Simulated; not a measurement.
# Angle-resolved view of bilayer T-PtS2

Wanted: the bands by layer, the work function or ionisation potential, and valence spectra of bilayer T-PtS2. Spin–orbit coupling is left out of the bands unless a step names it.

Calculated with an electronic-structure code; DFT, PBEsol, plane-wave PAW, default files, scalar-relativistic.

### 1. The structure

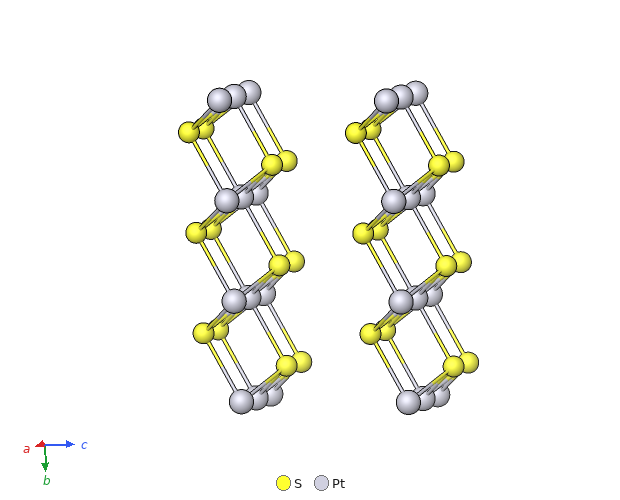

Start, viewed from the side, with the c axis across the page; sulfur yellow, platinum light grey. 2×3×1 cells are drawn. Some periodic images of atoms are drawn too.

The cell holds 6 atoms: 4 S and 2 Pt. Its edges and angles: a = 3.543 Å, b = 3.543 Å, c = 22.326 Å, α = 90.0°, β = 90.0°, γ = 120.0°. It derives from PtS2. How the cell was made: sheets cut from a layered crystal; 2 sheets; fields of 0 to 0.4 V/Å follow. Regions: L1, 1 atom (1 S); L2, 1 atom (1 Pt); L3, 1 atom (1 S); mid, 1 atom (1 S); rest, 2 atoms (1 Pt and 1 S). Vacuum lies along c.

### 2. Relaxation

The cut or typed positions aren't at rest, and spectra shift with geometry, so the relaxation comes first. A dispersion term is on, which sets the spacing of the sheets.

input.yaml

```yaml
crystal:
  lattice:
    - [3.5432, 0.0, 0.0]
    - [-1.7716, 3.068501211, 0.0]
    - [0.0, 0.0, 22.3264152]
  atoms:
    - { symbol: S, position: [0.333333333, 0.666666667, 0.664075046] }
    - { symbol: Pt, position: [0.0, 0.0, 0.612843911] }
    - { symbol: S, position: [0.666666667, 0.333333333, 0.561612775] }
    - { symbol: S, position: [0.333333333, 0.666666667, 0.438387225] }
    - { symbol: Pt, position: [0.0, 0.0, 0.387156089] }
    - { symbol: S, position: [0.666666667, 0.333333333, 0.335924954] }
kpoints:
  mp_grid: { grid: [6, 6, 1] }
scf:
  occupations: { method: fermi_dirac, width: 0.02 }
  n_extra_bands: 8
hamiltonian:
  xc: pbesol
  pseudopotentials: { kind: paw }
  dispersion: d3bj
output:
  forces: true
  write_potential: true
  volumetric_format: []
relax:
  f_tol: 0.03
  max_steps: 45
```

On the command line:

```bash
dft run input.yaml --threads 4 --pin off --max-ram 11264MiB --backend cpu --events-out ev --progress --plain --runs-dir out
```

Numbers of over 12 decimals in the logs are rounded to 6 here.

Output:

```text
scf.n_extra_bands = 8 over 30 filled bands (N_el = 60.0): the run solves 38 bands
Engine: dft, aarch64-unknown-linux-gnu
Pseudopotentials: kind: paw
Pseudopotential: S, paw, valence charge 6, recommended cutoff 420 eV (normal), S.paw
Pseudopotential: Pt, paw, valence charge 18, recommended cutoff 420 eV (normal), Pt.paw
Functional definition: PBEsol
  exchange = pbesol_x
  correlation = pbesol_c
Crystal: 6 atoms, lattice volume = 242.740 Å³
Basis set: ecut = 420 eV, 4689 PW (Γ), exchange–correlation on 48×48×300 points (8 copies of the dense FFT grid, shifted against one another)
Bands: 38, of which v1, the nominal top of the filled ones, is band 30 counted from 1 (29 counted from 0)
Symmetry: 12 space group operations
Space group: P-3m1 (ITA 164), of the structure as read, at distance tolerance 6.2e-5 Å
k-points: 7 of 36
Non-local potential: S, projectors of the file, l = 0: 2, l = 1: 2, l = 2: 2
Non-local potential: Pt, projectors of the file, l = 0: 3, l = 1: 2, l = 2: 2, l = 3: 1
PAW form: soft (Blöchl's): semilocal exchange-correlation on the pseudo side does not see the compensation charge
PAW frozen core: S, regenerated for the run's functional, and the local potential with it (the file was generated under x = pbe(κ = 0.804, μ = 0.219515), c = pbe(β = 0.066725))
PAW frozen core: Pt, regenerated for the run's functional, and the local potential with it (the file was generated under x = pbe(κ = 0.804, μ = 0.219515), c = pbe(β = 0.066725))
PAW one-centre angular grid: S, 110 points (default); XC on 64 Gauss nodes
PAW one-centre angular grid: Pt, 590 points (default); XC on 64 Gauss nodes
Initial density: superposition of atomic densities (neutral atoms: chi_scale 0, normalization atom), corrected by the library's trained network
Initial wavefunctions: pseudopotential atomic-orbital guess
Functional: x = pbesol(κ = 0.804, μ = 0.123457), c = pbesol(β = 0.046)
SCF iter   1: F=—  HF=-28311.244638 eV  |F-HF|=—  |Δ(HF+E_count)|=         —  Δρ=3.31e-3  dr2=4.25e-2  ethr=1.77e-3  ⟨swp⟩=10.3  Hψ=1422  notcnv=0
preconditioner: auto → Resta (q_TF=auto, 2.161 Å⁻¹)  ε∞=3.6  [insulator: Δε(μ)=1.309 eV  Ē_g=9.797 eV  σ=0.020 eV  W_gap=1.00  n_scr=44 (ndim 8)  ℏωp=15.8 eV  f_vac=0.535  D(μ)=0.00/eV (n_scr^D=0)  ε∞_Penn≈3.6  vacuum switching on, ρ_ref=7.0e-3 e/Å³]
SCF iter   2: F=—  HF=-28311.235706 eV  |F-HF|=—  |Δ(HF+E_count)|=   8.93e-3  Δρ=1.66e-3  dr2=6.87e-3  ethr=7.09e-5  ⟨swp⟩=3.0  Hψ=509  notcnv=0  defer=28
SCF iter   3: F=—  HF=-28311.235127 eV  |F-HF|=—  |Δ(HF+E_count)|=   5.80e-4  Δρ=7.58e-4  dr2=2.93e-3  ethr=1.15e-5  ⟨swp⟩=2.1  Hψ=403  notcnv=0  defer=28
SCF iter   4: F=—  HF=-28311.234906 eV  |F-HF|=—  |Δ(HF+E_count)|=   2.20e-4  Δρ=2.58e-4  dr2=4.37e-4  ethr=4.89e-6  ⟨swp⟩=2.1  Hψ=350  notcnv=0  defer=28
SCF iter   5: F=—  HF=-28311.234903 eV  |F-HF|=—  |Δ(HF+E_count)|=   3.71e-6  Δρ=1.34e-4  dr2=8.06e-5  ethr=7.29e-7  ⟨swp⟩=2.3  Hψ=356  notcnv=0  defer=28
SCF iter   6: F=-28311.234915 eV  HF=-28311.234913 eV  |F-HF|=2.32e-6  |Δ(HF+E_count)|=   1.02e-5  Δρ=3.70e-5  dr2=6.99e-6  ethr=3.75e-8  ⟨swp⟩=12.0  Hψ=2297  notcnv=0
SCF 1 converged in 6 iterations: F = -28311.234915 eV  dr2 = 6.99e-6
  Residual-converged pass: ⟨swp⟩=1.0  Hψ=294  notcnv=0  max |occ|·‖R‖ = 7.0e-9 eV (tolerance 1.0e-8 eV)  dr2=6.99e-6  dr2_onsite=2.30e-8  max |Δocc| = 2.9e-24
  greatest PAW one-centre occupation: 1.000 electrons in one spin orbital (limit 2), on the Pt atom at site 4 (counted from 0), in its partial waves of l = 0
relax step   1: F+E_penalty+E_count = -28311.23491515 eV  Δ(F+E_penalty+E_count) = +0.000e0 eV  max|allowed force component| = 9.392e-1 eV/Å  Δτ_max = 0.0000 Å  (6 SCF iters, dr2 threshold 2.25e-5 eV, accepted)
Initial density: handed on by an earlier stage of this run
Initial wavefunctions: those handed on with the density
iter 1 solved again at ethr=4.07e-4 eV; its pass at ethr=3.10e-3 eV (dr2=2.44e-1 eV) is discarded
SCF iter   1: F=—  HF=-28311.465606 eV  |F-HF|=—  |Δ(HF+E_count)|=         —  Δρ=1.88e-2  dr2=2.41e-1  ethr=4.07e-4  ⟨swp⟩=2.0  Hψ=1183  notcnv=0  defer=21
preconditioner: auto → Resta (q_TF=auto, 2.161 Å⁻¹)  ε∞=3.8  [insulator: Δε(μ)=1.108 eV  Ē_g=9.521 eV  σ=0.020 eV  W_gap=1.00  n_scr=44 (ndim 8)  ℏωp=15.8 eV  f_vac=0.540  D(μ)=0.00/eV (n_scr^D=0)  ε∞_Penn≈3.8  vacuum switching on, ρ_ref=6.6e-3 e/Å³]
SCF iter   2: F=—  HF=-28311.429560 eV  |F-HF|=—  |Δ(HF+E_count)|=   3.60e-2  Δρ=1.01e-2  dr2=8.87e-2  ethr=4.02e-4  ⟨swp⟩=2.1  Hψ=355  notcnv=0  defer=21
SCF iter   3: F=—  HF=-28311.425512 eV  |F-HF|=—  |Δ(HF+E_count)|=   4.05e-3  Δρ=3.98e-3  dr2=6.81e-2  ethr=1.48e-4  ⟨swp⟩=3.3  Hψ=393  notcnv=0  defer=25
SCF iter   4: F=—  HF=-28311.419277 eV  |F-HF|=—  |Δ(HF+E_count)|=   6.24e-3  Δρ=6.28e-4  dr2=1.49e-3  ethr=1.14e-4  ⟨swp⟩=2.6  Hψ=338  notcnv=0  defer=26
SCF iter   5: F=—  HF=-28311.419155 eV  |F-HF|=—  |Δ(HF+E_count)|=   1.21e-4  Δρ=3.11e-4  dr2=3.26e-4  ethr=2.48e-6  ⟨swp⟩=2.1  Hψ=414  notcnv=0  defer=26
SCF iter   6: F=-28311.419107 eV  HF=-28311.419105 eV  |F-HF|=1.47e-6  |Δ(HF+E_count)|=   5.00e-5  Δρ=6.74e-5  dr2=9.38e-6  ethr=9.19e-8  ⟨swp⟩=11.1  Hψ=2503  notcnv=0
SCF 2 converged in 6 iterations: F = -28311.419107 eV  dr2 = 9.38e-6
relax step   2: F+E_penalty+E_count = -28311.41910668 eV  Δ(F+E_penalty+E_count) = -1.842e-1 eV  max|allowed force component| = 1.965e-1 eV/Å  Δτ_max = 0.1938 Å  (6 SCF iters, dr2 threshold 5.51e-5 eV, accepted)
iter 1 solved again at ethr=7.91e-4 eV; its pass at ethr=3.10e-3 eV (dr2=4.75e-1 eV) is discarded
SCF iter   1: F=—  HF=-28311.540101 eV  |F-HF|=—  |Δ(HF+E_count)|=         —  Δρ=2.78e-2  dr2=4.71e-1  ethr=7.91e-4  ⟨swp⟩=1.3  Hψ=1340  notcnv=0  defer=14
preconditioner: auto → Resta (q_TF=auto, 2.161 Å⁻¹)  ε∞=3.7  [insulator: Δε(μ)=0.925 eV  Ē_g=9.631 eV  σ=0.020 eV  W_gap=1.00  n_scr=44 (ndim 8)  ℏωp=15.8 eV  f_vac=0.558  D(μ)=0.00/eV (n_scr^D=0)  ε∞_Penn≈3.7  vacuum switching on, ρ_ref=6.7e-3 e/Å³]
SCF iter   2: F=—  HF=-28311.486464 eV  |F-HF|=—  |Δ(HF+E_count)|=   5.36e-2  Δρ=1.46e-2  dr2=1.55e-1  ethr=7.85e-4  ⟨swp⟩=2.4  Hψ=357  notcnv=0  defer=14
SCF iter   3: F=—  HF=-28311.483538 eV  |F-HF|=—  |Δ(HF+E_count)|=   2.93e-3  Δρ=5.32e-3  dr2=1.11e-1  ethr=2.59e-4  ⟨swp⟩=3.0  Hψ=362  notcnv=0  defer=23
SCF iter   4: F=—  HF=-28311.474465 eV  |F-HF|=—  |Δ(HF+E_count)|=   9.07e-3  Δρ=9.24e-4  dr2=3.72e-3  ethr=1.84e-4  ⟨swp⟩=2.7  Hψ=352  notcnv=0  defer=23
SCF iter   5: F=—  HF=-28311.474185 eV  |F-HF|=—  |Δ(HF+E_count)|=   2.81e-4  Δρ=4.49e-4  dr2=6.84e-4  ethr=6.20e-6  ⟨swp⟩=2.0  Hψ=440  notcnv=0  defer=23
SCF iter   6: F=—  HF=-28311.474168 eV  |F-HF|=—  |Δ(HF+E_count)|=   1.71e-5  Δρ=9.72e-5  dr2=2.18e-5  ethr=1.14e-6  ⟨swp⟩=2.1  Hψ=349  notcnv=0  defer=23
SCF iter   7: F=-28311.474175 eV  HF=-28311.474175 eV  |F-HF|=5.53e-7  |Δ(HF+E_count)|=   7.20e-6  Δρ=1.53e-5  dr2=6.89e-7  ethr=4.02e-9  ⟨swp⟩=10.6  Hψ=2436  notcnv=0
SCF 3 converged in 7 iterations: F = -28311.474175 eV  dr2 = 6.89e-7
relax step   3: F+E_penalty+E_count = -28311.47417529 eV  Δ(F+E_penalty+E_count) = -5.507e-2 eV  max|allowed force component| = 1.804e-1 eV/Å  Δτ_max = 0.1926 Å  (7 SCF iters, dr2 threshold 2.41e-6 eV, accepted)
[...]
relax step   4: F+E_penalty+E_count = -28311.47639971 eV  Δ(F+E_penalty+E_count) = -2.224e-3 eV  max|allowed force component| = 5.723e-2 eV/Å  Δτ_max = 0.0293 Å  (7 SCF iters, dr2 threshold 2.03e-6 eV, accepted)
SCF iter   1: F=—  HF=-28311.477214 eV  |F-HF|=—  |Δ(HF+E_count)|=         —  Δρ=1.85e-3  dr2=2.19e-3  ethr=3.60e-5  ⟨swp⟩=3.3  Hψ=601  notcnv=0  defer=25
preconditioner: auto → Resta (q_TF=auto, 2.161 Å⁻¹)  ε∞=3.7  [insulator: Δε(μ)=0.951 eV  Ē_g=9.651 eV  σ=0.020 eV  W_gap=1.00  n_scr=44 (ndim 8)  ℏωp=15.8 eV  f_vac=0.556  D(μ)=0.00/eV (n_scr^D=0)  ε∞_Penn≈3.7  vacuum switching on, ρ_ref=6.8e-3 e/Å³]
SCF iter   2: F=—  HF=-28311.476821 eV  |F-HF|=—  |Δ(HF+E_count)|=   3.93e-4  Δρ=9.90e-4  dr2=7.68e-4  ethr=3.65e-6  ⟨swp⟩=2.3  Hψ=444  notcnv=0  defer=23
SCF iter   3: F=—  HF=-28311.476789 eV  |F-HF|=—  |Δ(HF+E_count)|=   3.17e-5  Δρ=3.74e-4  dr2=5.26e-4  ethr=1.28e-6  ⟨swp⟩=2.0  Hψ=320  notcnv=0  defer=23
SCF iter   4: F=—  HF=-28311.476740 eV  |F-HF|=—  |Δ(HF+E_count)|=   4.94e-5  Δρ=6.29e-5  dr2=1.28e-5  ethr=8.76e-7  ⟨swp⟩=2.0  Hψ=288  notcnv=0  defer=23
SCF iter   5: F=—  HF=-28311.476875 eV  |F-HF|=—  |Δ(HF+E_count)|=   1.35e-4  Δρ=2.96e-5  dr2=2.49e-6  ethr=2.13e-8  ⟨swp⟩=2.3  Hψ=459  notcnv=0  defer=23
SCF iter   6: F=-28311.476874 eV  HF=-28311.476874 eV  |F-HF|=1.21e-8  |Δ(HF+E_count)|=   5.21e-7  Δρ=5.71e-6  dr2=7.29e-8  ethr=1.67e-10  ⟨swp⟩=9.6  Hψ=2175  notcnv=0
SCF 5 converged in 6 iterations: F = -28311.476874 eV  dr2 = 7.29e-8
relax step   5: F+E_penalty+E_count = -28311.47687420 eV  Δ(F+E_penalty+E_count) = -4.745e-4 eV  max|allowed force component| = 4.350e-3 eV/Å  Δτ_max = 0.0144 Å  (6 SCF iters, accepted)
NSCF: frozen V_eff on 7 k-points
the band table was solved once a step of the walk had ended and its energy, with any forces and stress, was formed, with the checks that follow a solve (1513 applications of the Hamiltonian). They found nothing against the state; the energy, forces and stress were not computed again (output.eigenvalues in the input reference)
SCF converged after 6 iterations
Free energy (F): -28311.476874 eV
Harris-Foulkes:  -28311.476874 eV  (|F-HF|=1.21e-8)
Internal energy: -28311.476874 eV  (E = F + TS)
E sigma→0 (E₀):  -28311.476874 eV
Fermi energy:    2.331993 eV
--- Per-component energies (eV) ---
  E_band       = -1182.800797
  E_kinetic    = 1703.634230
  E_local      = -49421.462311  (includes V_loc(G=0)·N_el)
  E_nonlocal   = 517.655895
  E_hartree    = 23787.213655
  E_xc         = -906.368351
  E_vxc        = -955.946390  (∫ρ·V_xc dr)
  E_paw        = -20968.266253  (= ΣΔE_a)
  E_vpaw       = -601.153493  (= ΣTr[D̂ρ^β])
  E_aug_tail   = 0.000359  (compensation charges beyond the density's cutoff)
  E_ewald      = 16977.092864
  E_disp       = -1.798721  (pairwise vdW)
  E_core_change = 0.821760  (= ΣΔE_core)
  E_smearing   = -0.000000  (= −TS)
  E_closure    = -0.000000  (closes the sum)
  Σ components = -28311.476874   (vs F -28311.476874, Δ=0.00e0)
--- Forces (eV/Å), atoms counted from 1 ---
  atom   1  S     -0.00000000    -0.00000000     0.00166921
  atom   2  Pt     0.00000000     0.00000000     0.00434975
  atom   3  S      0.00000000     0.00000000    -0.00081125
  atom   4  S     -0.00000000    -0.00000000     0.00081125
  atom   5  Pt     0.00000000    -0.00000000    -0.00434975
  atom   6  S     -0.00000000     0.00000000    -0.00166921
  max |Σ_I F_I| component: 2.17e-19 eV/Å
--- Band table (eV; the first three rows and the last of 7) ---
  k-point 0: bands = [... 26 lower, 0.3506, 0.7794, 0.7794, 1.8744, 3.8401, 3.8401, 4.6243, 4.6243, ... 4 higher]
  k-point 1: bands = [... 26 lower, 0.6453, 0.8614, 0.9478, 1.7345, 3.3022, 3.4379, 3.5105, 4.3587, ... 4 higher]
  k-point 2: bands = [... 26 lower, 0.0610, 0.2039, 0.2446, 1.1369, 2.8961, 3.3794, 3.8489, 4.3627, ... 4 higher]
  k-point 6: bands = [... 26 lower, -0.0433, -0.0433, 0.4226, 0.4226, 2.8437, 2.8437, 4.0732, 4.0732, ... 4 higher]
--- Relaxed structure (5 steps of the walk, 5 accepted, 0 SCFs on fresh bases) ---
  F+E_penalty+E_count = -28311.47687420 eV   max|allowed force component| = 4.350e-3 eV/Å
  atoms:
    - { symbol: S, position: [0.333333, 0.666667, 0.653618] }
    - { symbol: Pt, position: [0, 0, 0.598827] }
    - { symbol: S, position: [0.666667, 0.333333, 0.545645] }
    - { symbol: S, position: [0.333333, 0.666667, 0.454355] }
    - { symbol: Pt, position: [0, 0, 0.401173] }
    - { symbol: S, position: [0.666667, 0.333333, 0.346382] }
```

Run time: 6 s. Hardware: 4 threads of Arm Neoverse V1, shared host; peak memory 0.59 GiB; 22 s of CPU time.

The steps of the relaxation:

| step | energy less that of the first step (eV) | largest force component (eV/Å) |
| --- | --- | --- |
| 1 | 0.0000 | 0.9392 |
| 2 | -0.1842 | 0.1965 |
| 3 | -0.2393 | 0.1804 |
| 4 | -0.2415 | 0.0572 |
| 5 | -0.2420 | 0.0043 |

The run keeps the 12 symmetry operations that it works with, so distortions that break them were not tested.

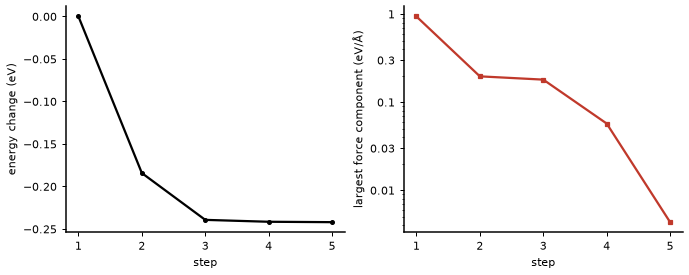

Energy and largest force along the relaxation.

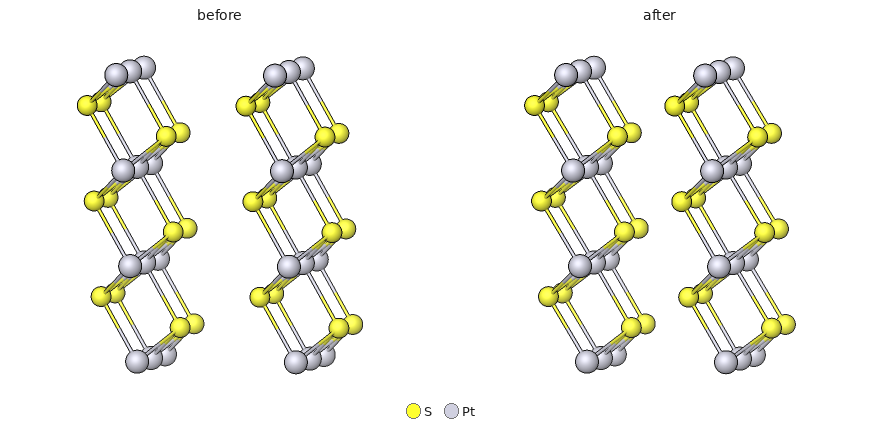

Before and after, at one scale.

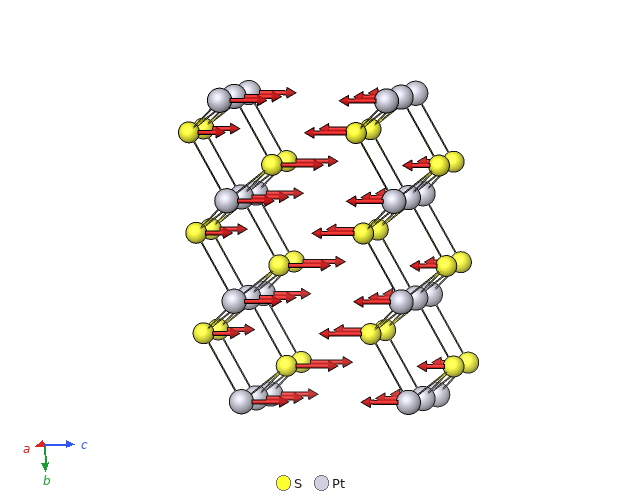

Displacements in the relaxation, exaggerated; the longest in the cell stands for 0.36 Å. 2×3×1 cells are drawn. Some periodic images of atoms are drawn too.

The atoms that moved most (Å):

| atom | dx | dy | dz | length |
| --- | --- | --- | --- | --- |
| S4 | 0.000 | 0.000 | 0.357 | 0.357 |
| S3 | 0.000 | 0.000 | -0.357 | 0.357 |
| Pt2 | 0.000 | 0.000 | -0.313 | 0.313 |
| Pt5 | 0.000 | 0.000 | 0.313 | 0.313 |
| S1 | 0.000 | 0.000 | -0.233 | 0.233 |
| S6 | 0.000 | 0.000 | 0.233 | 0.233 |

The relaxed structure:

```xyz
6
Lattice="3.5432 0.0000 0.0000 -1.7716 3.0685 0.0000 0.0000 0.0000 22.3264" Properties=species:S:1:pos:R:3
S     0.0000    2.0457   14.5930
Pt    0.0000    0.0000   13.3697
S     1.7716    1.0228   12.1823
S     0.0000    2.0457   10.1441
Pt    0.0000    0.0000    8.9568
S     1.7716    1.0228    7.7335
```

A gap read on the k-mesh alone can miss the band edges.

Numbers from this step:

```yaml
free_energy: -28311.4769 eV
fermi_energy: 2.332 eV
symmetry_operations: 12
gap_on_the_k_mesh: 0.9579 eV
ionisation_potential_upper_face: 5.562 eV
upper_vacuum_level_less_the_lowest_empty_level_kohn_sham_affinity: 4.604 eV
ionisation_potential_lower_face: 5.562 eV
```

The relaxation ends 40 meV an atom lower, with a largest force component of 0.0043 eV/Å.

[end of part 1 of 4]

[Logs are printed without paths, hosts, clocks, repeated set-up lines and the standing remarks that a program may print on its own settings, such as how far it seeks lower states.]

[Hosts, paths, dates, database ids (printed as entryN), source tags and the programs' standing remarks are cut or masked in the printed files.]

[Maps of the electrostatic potential energy from the program leave out the sawtooth potential of an applied field or a dipole correction, so their vacuum need not be flat; work functions include it.]
